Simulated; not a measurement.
# Rb₂Te: the best doping with electrons

Rb₂Te (space group Fm3̄m, No. 225); a = 8.264 Å, at 600 K. The bands were computed in the unnamed code with LDA on 12 × 12 × 12 k-points. Transport follows from them with one relaxation time τ for all states and with bands that stay as they are when carriers are added. The cell was relaxed with the same functional.

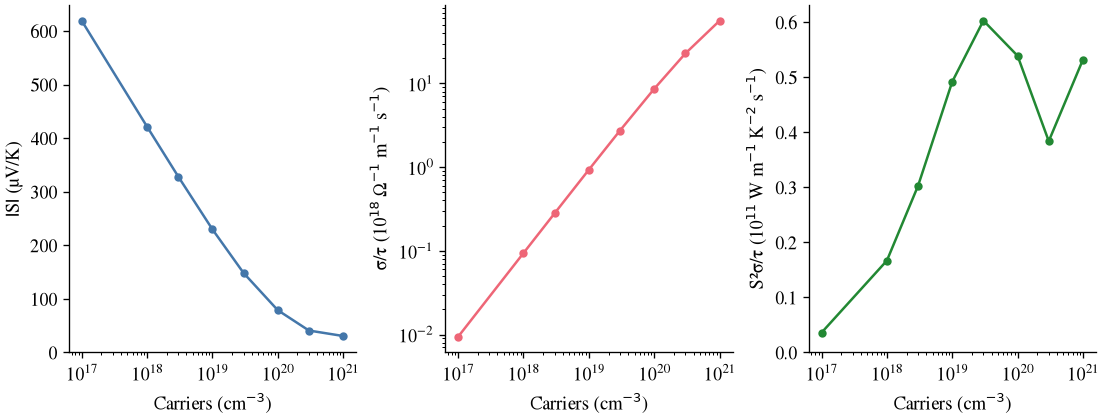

More electrons conduct better but lower |S|; S²σ weighs the two. Of the dopings shown, 3 × 10¹⁹ cm⁻³ gives the largest S²σ/τ, 6.03 × 10¹⁰ W m⁻¹ K⁻² s⁻¹, with |S| = 148 µV/K. To turn this into a power factor one needs τ, which these bands don't give: with τ = 10 fs it would be 6.0 µW cm⁻¹ K⁻². Whether the crystal can be doped that far is another question. Spin–orbit coupling is left out. The run says nothing on whether this crystal structure is the stable one.

Measured cost of this study's runs, whether or not they are used above (unnamed code, LDA, Rb2Te, 3 atoms, cutoff 420 eV), all on 2 threads of Arm Neoverse V1, shared host:

| run | k-mesh | dense mesh | runs | wall time |
| --- | --- | --- | --- | --- |
| SCF | 4×4×4 | – | 1 | 0.99 s |
| cell relaxation | 6×6×6 | – | 3 | 3.7 to 8.7 s each |
| SCF | 6×6×6 | – | 1 | 16 s |
| SCF, dense-mesh levels and bands, from a saved state | 6×6×6 | 12×12×12 | 1 | 8.1 s |
| SCF and states at listed k-points, from a saved state | 6×6×6 | – | 1 | 12 s |
